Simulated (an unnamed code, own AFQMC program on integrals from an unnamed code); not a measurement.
# MoNH₃ (septet): AFQMC on the coupled-cluster ladder at scale of all distances = 1.000, def2-SVP

How near does AFQMC come to the top of the ladder for MoNH₃ (septet)?

Method: def2-SVP, frozen cores; program: unnamed code, Gaussian basis, and an in-house AFQMC program on its integrals; all values are calculated.

To be run: PBE (unrestricted); r2SCAN (unrestricted); CCSD(T) on UHF; PBE0 (unrestricted); B3LYP (unrestricted); CCSDT(Q) on UHF; wB97M-V (unrestricted); B2PLYP (unrestricted); Phaseless AFQMC, CISD trial on UHF; Phaseless AFQMC, single-determinant trial on UHF; Free-projection AFQMC, CISD trial on UHF.

3 further runs of the same task are left out: 1 for a known fault of the program, 2 that didn't finish. Runs told in other sessions of the task aren't counted.

## (1) The geometry

The geometry derives from a PBE0/def2-TZVP stationary point (not a proven minimum). All distances are scaled together. No spin-orbit coupling is included. Elements past krypton take def2 core potentials.

5 atoms, charge 0, spin multiplicity 7.

Atoms are counted from 1 here; the program's logs count them from 0.

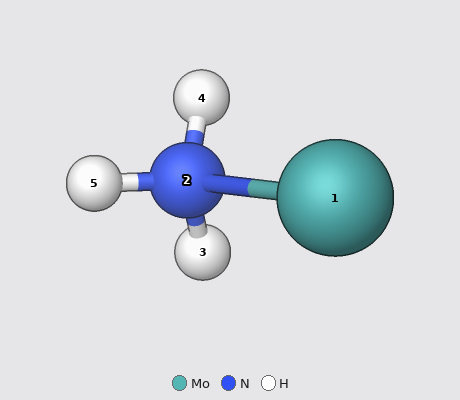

The geometry (molybdenum teal, nitrogen blue, hydrogen white); atoms are numbered from 1 in the order of the file.

## (2) PBE (unrestricted)

The input, in.yaml:

```yaml
crystal:
  periodic: [false, false, false]
  atoms:
    - {symbol: Mo, position_ang: [-0.402987, 0.001237, -0.000278]}
    - {symbol: N, position_ang: [2.203913, -0.006764, 0.001519]}
    - {symbol: H, position_ang: [2.574315, -0.951071, 0.006708]}
    - {symbol: H, position_ang: [2.578112, 0.467943, 0.816116]}
    - {symbol: H, position_ang: [2.579212, 0.459398, -0.817494]}
basis:
  gaussian: {orbitals: def2-SVP}
magnetization: {spin_polarized: true, initial_magnetization: 6}
hamiltonian: {xc: {name: PBE}}
output: {orbitals: {seedname: orbitals}}
```

The run is started by

```sh
> dft run in.yaml --threads 1 --pin off --events-out ev --progress --plain --max-ram 8192MiB --backend cpu
```

Standard output:

```text
Functional definition: PBE
  name "PBE"
  cite "Perdew, Burke & Ernzerhof, Phys. Rev. Lett. 77, 3865 (1996) doi:10.1103/PhysRevLett.77.3865"
  parent pbe
  parameter kappa = 0.804
  parameter beta = 0.06672455060314922
  exchange = pbe_x(kappa = kappa, mu = beta*pi^2/3)
  correlation = pbe_c(beta = beta)
649 factors; their error is unknown
mean field evaluation 1: about -3381.8752 eV, gradient 4.0e1 eV
mean field evaluation 2: about -3347.1935 eV, gradient 8.1e1 eV
mean field evaluation 4: about -3389.0967 eV, gradient 5.5e0 eV
mean field evaluation 8: about -3389.2295 eV, gradient 1.1e-1 eV
mean field evaluation 16: about -3389.2295 eV, gradient 1.2e-5 eV
mean field -3389.22954703 eV, -124.5518885509 hartree, gradient 1.2e-5 eV, S^2 12.001527; 0 other end points of the search recorded, 0 dependent functions left out
reference -3389.22959492 eV, -124.5518903111 hartree; 15, 9 occupied and 45, 51 virtual orbitals, 649 factors
Total energy: -3389.22959492 eV, -124.5518903111 hartree
```

It took 1.3 s on 1 thread of AMD EPYC 7R13 (Zen 3), shared host; peak memory 0.73 GiB.

From the report: ⟨S²⟩ of the determinant 12.002 (pure septet: 12.00).

## (3) r2SCAN (unrestricted)

Edit in.yaml of step 2 so:

```diff
@@ -11,3 +11,2 @@
 magnetization: {spin_polarized: true, initial_magnetization: 6}
-hamiltonian: {xc: {name: PBE}}
-output: {orbitals: {seedname: orbitals}}
+hamiltonian: {xc: {name: r2SCAN}}
```

Same command.

Standard output:

```text
Functional definition: r2SCAN
  name "r2SCAN"
  cite "Furness, Kaplan, Ning, Perdew & Sun, J. Phys. Chem. Lett. 11, 8208 (2020) doi:10.1021/acs.jpclett.0c02405"
  cite "Furness, Kaplan, Ning, Perdew & Sun, J. Phys. Chem. Lett. 11, 9248 (2020) doi:10.1021/acs.jpclett.0c03077"
  parent r2scan
  parameter k0 = 0.174
  parameter k1 = 0.065
  parameter a1 = 4.9479
  exchange = r2scan_x(k0 = k0, k1 = k1, a1 = a1)
  correlation = r2scan_c
649 factors; their error is unknown
mean field evaluation 1: about -3385.0925 eV, gradient 3.6e1 eV
mean field evaluation 2: about -3375.2302 eV, gradient 5.6e1 eV
mean field evaluation 4: about -3391.0929 eV, gradient 1.8e0 eV
mean field evaluation 8: about -3391.0888 eV, gradient 4.5e-2 eV
mean field evaluation 16: about -3391.0888 eV, gradient 2.4e-5 eV
mean field -3391.08876718 eV, -124.6202136313 hartree, gradient 2.4e-5 eV, S^2 12.002458; 0 other end points of the search recorded, 0 dependent functions left out
reference -3391.08879209 eV, -124.6202145468 hartree; 15, 9 occupied and 45, 51 virtual orbitals, 649 factors
Total energy: -3391.08879209 eV, -124.6202145468 hartree
```

It took 2.5 s on 1 thread of AMD EPYC 7R13 (Zen 3), shared host; peak memory 0.73 GiB.

From the report: ⟨S²⟩ of the determinant 12.002 (pure septet: 12.00).

## (4) CCSD(T) on UHF

Edit in.yaml of step 3 so:

```diff
@@ -11,2 +11,2 @@
 magnetization: {spin_polarized: true, initial_magnetization: 6}
-hamiltonian: {xc: {name: r2SCAN}}
+correlation: {method: ccsd_t, electrons: outside_noble_gas, hamiltonian_folder: ham}
```

The run is started by

```sh
> dft run in.yaml --threads 1 --pin off --events-out ev --progress --plain --max-ram 24576MiB --backend cuda --devices 0, --max-vram 18GiB
```

Standard output:

```text
Functional definition: HF
  name "HF"
  cite "Fock, Z. Phys. 61, 126 (1930) doi:10.1007/BF01340294"
  parent pbe
  exchange = exact_x
  correlation = 0
629 factors; integrals over basis functions are off by at most 1.0e-3 eV
mean field evaluation 1: about -3363.3805 eV, gradient 1.8e1 eV
mean field evaluation 2: about -3363.4501 eV, gradient 1.8e1 eV
mean field evaluation 4: about -3365.9207 eV, gradient 2.7e0 eV
mean field evaluation 8: about -3366.0812 eV, gradient 2.5e-1 eV
mean field evaluation 16: about -3363.3793 eV, gradient 1.8e1 eV
mean field evaluation 32: about -3360.6372 eV, gradient 1.4e1 eV
mean field evaluation 64: about -3363.3694 eV, gradient 1.7e-1 eV
mean field evaluation 96: about -3360.8945 eV, gradient 1.7e1 eV
mean field -3366.08293615 eV, -123.7012662907 hartree, gradient 5.9e-6 eV, S^2 12.003152; 1 other end points of the search recorded, 0 dependent functions left out
determinant -3366.08293615 eV, -123.7012662907 hartree, with singles and doubles -3373.40777435 eV, -123.9704491294 hartree
determinant -3363.48561599 eV, -123.6058165354 hartree, with singles and doubles -3370.37787918 eV, -123.8591025355 hartree
5 core orbitals not correlated: weight in the atoms' cores, before any rotation towards them, 1.000 or more for the frozen orbitals, at most 0.000 for the correlated occupied ones
reference -3366.08293615 eV, -123.7012662907 hartree; 10, 4 occupied and 45, 51 virtual orbitals, 629 factors
second order -6.71663203 eV of doubles, -0.00000000 eV of singles
cycle   1  -7.32483829 eV  change   -9.9e-8 eV  update   4.3e-4
cycle   2  -7.32480705 eV  change    3.1e-5 eV  update   2.9e-4
cycle   3  -7.32472769 eV  change    7.9e-5 eV  update   1.2e-4
cycle   4  -7.32472168 eV  change    6.0e-6 eV  update   4.6e-5
cycle   5  -7.32477174 eV  change   -5.0e-5 eV  update   1.5e-5
cycle   6  -7.32478390 eV  change   -1.2e-5 eV  update   6.6e-6
perturbative correction -0.15310162 eV, -0.0056263809 hartree
Total energy: -3373.56082167 eV, -123.9760735149 hartree
```

Run time: 4.2 s. Hardware: 1 × NVIDIA H100 80GB HBM3 with 1 thread of AMD EPYC 7R13 (Zen 3), shared host; peak host memory 0.81 GiB.

From the report: ⟨S²⟩ of the determinant 12.003 (pure septet: 12.00); correlation -7.4779 eV; T1 0.011; largest double amplitude 0.03.

This run also writes the integrals to the folder ham.

## (5) PBE0 (unrestricted)

Edit in.yaml of step 4 so:

```diff
@@ -11,2 +11,3 @@
 magnetization: {spin_polarized: true, initial_magnetization: 6}
-correlation: {method: ccsd_t, electrons: outside_noble_gas, hamiltonian_folder: ham}
+hamiltonian: {xc: {name: PBE0}}
+output: {orbitals: {seedname: orbitals}}
```

The run is started by

```sh
> dft run in.yaml --threads 1 --pin off --events-out ev --progress --plain --max-ram 8192MiB --backend cpu
```

Standard output:

```text
Functional definition: PBE0
  name "PBE0"
  cite "Adamo & Barone, J. Chem. Phys. 110, 6158 (1999) doi:10.1063/1.478522"
  cite "Perdew, Burke & Ernzerhof, Phys. Rev. Lett. 77, 3865 (1996) doi:10.1103/PhysRevLett.77.3865"
  parent pbe
  parameter a = 0.25
  parameter kappa = 0.804
  parameter beta = 0.06672455060314922
  exchange = (1 - a)*pbe_x(kappa = kappa, mu = beta*pi^2/3) + a*exact_x
  correlation = pbe_c(beta = beta)
629 factors; integrals over basis functions are off by at most 1.0e-3 eV
mean field evaluation 1: about -3383.9583 eV, gradient 3.2e1 eV
mean field evaluation 2: about -3380.8275 eV, gradient 4.1e1 eV
mean field evaluation 4: about -3388.7324 eV, gradient 1.3e0 eV
mean field evaluation 8: about -3388.8681 eV, gradient 3.5e-2 eV
mean field evaluation 16: about -3388.8681 eV, gradient 4.0e-5 eV
mean field -3388.86814116 eV, -124.5386071304 hartree, gradient 8.3e-6 eV, S^2 12.001488; 0 other end points of the search recorded, 0 dependent functions left out
reference -3388.86817680 eV, -124.5386084400 hartree; 15, 9 occupied and 45, 51 virtual orbitals, 629 factors
Total energy: -3388.86817680 eV, -124.5386084400 hartree
```

It took 2 s on 1 thread of AMD EPYC 7R13 (Zen 3), shared host; peak memory 0.73 GiB.

From the report: ⟨S²⟩ of the determinant 12.001 (pure septet: 12.00).

## (6) B3LYP (unrestricted)

Edit in.yaml of step 5 so:

```diff
@@ -11,3 +11,2 @@
 magnetization: {spin_polarized: true, initial_magnetization: 6}
-hamiltonian: {xc: {name: PBE0}}
-output: {orbitals: {seedname: orbitals}}
+hamiltonian: {xc: {name: B3LYP}}
```

Launched as before.

Standard output:

```text
Functional definition: B3LYP
  name "B3LYP"
  cite "Stephens, Devlin, Chabalowski & Frisch, J. Phys. Chem. 98, 11623 (1994) doi:10.1021/j100096a001"
  cite "Becke, Phys. Rev. A 38, 3098 (1988) doi:10.1103/PhysRevA.38.3098"
  cite "Lee, Yang & Parr, Phys. Rev. B 37, 785 (1988) doi:10.1103/PhysRevB.37.785"
  cite "Vosko, Wilk & Nusair, Can. J. Phys. 58, 1200 (1980) doi:10.1139/p80-159"
  parameter a0 = 0.2
  parameter ax = 0.72
  parameter ac = 0.81
  exchange = (1 - a0 - ax)*slater_x + ax*b88_x + a0*exact_x
  correlation = (1 - ac)*vwn_rpa_c + ac*lyp_c
629 factors; integrals over basis functions are off by at most 1.0e-3 eV
mean field evaluation 1: about -3385.4110 eV, gradient 3.6e1 eV
mean field evaluation 2: about -3378.6772 eV, gradient 5.1e1 eV
mean field evaluation 4: about -3391.1265 eV, gradient 1.7e0 eV
mean field evaluation 8: about -3391.2412 eV, gradient 1.3e-1 eV
mean field evaluation 16: about -3391.2414 eV, gradient 1.3e-4 eV
mean field -3391.24139030 eV, -124.6258224275 hartree, gradient 8.5e-5 eV, S^2 12.000761; 0 other end points of the search recorded, 0 dependent functions left out
reference -3391.24161318 eV, -124.6258306181 hartree; 15, 9 occupied and 45, 51 virtual orbitals, 629 factors
Total energy: -3391.24161318 eV, -124.6258306181 hartree
```

Run time: 2.1 s. Hardware: 1 thread of AMD EPYC 7R13 (Zen 3), shared host; peak memory 0.73 GiB.

From the report: ⟨S²⟩ of the determinant 12.001 (pure septet: 12.00).

## (7) CCSDT(Q) on UHF

Edit in.yaml of step 6 so:

```diff
@@ -11,2 +11,2 @@
 magnetization: {spin_polarized: true, initial_magnetization: 6}
-hamiltonian: {xc: {name: B3LYP}}
+correlation: {method: ccsdt_q, electrons: outside_noble_gas}
```

The run is started by

```sh
> dft run in.yaml --threads 1 --pin off --events-out ev --progress --plain --max-ram 24576MiB --backend cuda --devices 0, --max-vram 18GiB
```

Standard output:

```text
Functional definition: HF
  name "HF"
  cite "Fock, Z. Phys. 61, 126 (1930) doi:10.1007/BF01340294"
  parent pbe
  exchange = exact_x
  correlation = 0
1137 factors; integrals over basis functions are off by at most 1.9e-7 eV
mean field evaluation 1: about -3363.3805 eV, gradient 1.8e1 eV
mean field evaluation 2: about -3363.4501 eV, gradient 1.8e1 eV
mean field evaluation 4: about -3365.9208 eV, gradient 2.7e0 eV
mean field evaluation 8: about -3366.0813 eV, gradient 2.5e-1 eV
mean field evaluation 16: about -3363.3793 eV, gradient 1.8e1 eV
mean field evaluation 32: about -3360.6373 eV, gradient 1.4e1 eV
mean field evaluation 64: about -3363.3695 eV, gradient 1.7e-1 eV
mean field evaluation 96: about -3360.8946 eV, gradient 1.7e1 eV
mean field -3366.08301379 eV, -123.7012691436 hartree, gradient 5.9e-6 eV, S^2 12.003152; 1 other end points of the search recorded, 0 dependent functions left out
determinant -3366.08301379 eV, -123.7012691436 hartree, with singles and doubles -3373.40781321 eV, -123.9704505576 hartree
determinant -3363.48572780 eV, -123.6058206441 hartree, with singles and doubles -3370.37796868 eV, -123.8591058246 hartree
5 core orbitals not correlated: weight in the atoms' cores, before any rotation towards them, 1.000 or more for the frozen orbitals, at most 0.000 for the correlated occupied ones
reference -3366.08301379 eV, -123.7012691436 hartree; 10, 4 occupied and 45, 51 virtual orbitals, 1137 factors
second order -6.71660739 eV of doubles, -0.00000000 eV of singles
cycle   1  -7.13743960 eV  change   -4.2e-1 eV  update   6.0e-2
cycle   2  -7.42142385 eV  change   -2.8e-1 eV  update   2.4e-2
cycle   3  -7.50843436 eV  change   -8.7e-2 eV  update   1.2e-2
cycle   4  -7.49435050 eV  change    1.4e-2 eV  update   4.1e-3
cycle   5  -7.49008302 eV  change    4.3e-3 eV  update   2.2e-3
cycle   6  -7.49127107 eV  change   -1.2e-3 eV  update   8.3e-4
cycle   7  -7.49146497 eV  change   -1.9e-4 eV  update   3.9e-4
cycle   8  -7.49148992 eV  change   -2.5e-5 eV  update   1.7e-4
cycle   9  -7.49151314 eV  change   -2.3e-5 eV  update   8.0e-5
cycle  10  -7.49146270 eV  change    5.0e-5 eV  update   3.6e-5
cycle  11  -7.49146428 eV  change   -1.6e-6 eV  update   1.7e-5
cycle  12  -7.49147311 eV  change   -8.8e-6 eV  update   7.6e-6
cycle  13  -7.49148099 eV  change   -7.9e-6 eV  update   3.9e-6
cycle  14  -7.49148470 eV  change   -3.7e-6 eV  update   1.8e-6
cycle  15  -7.49148463 eV  change    6.8e-8 eV  update   8.3e-7
perturbative correction -0.00986623 eV, -0.0003625773 hartree
Total energy: -3373.58436465 eV, -123.9769387033 hartree
```

Wall time 10 s (1 × NVIDIA H100 80GB HBM3 with 1 thread of AMD EPYC 7R13 (Zen 3), shared host); peak host memory 0.87 GiB.

From the report: ⟨S²⟩ of the determinant 12.003 (pure septet: 12.00); correlation -7.5014 eV; T1 0.011; largest double amplitude 0.03.

[end of part 1 of 2]
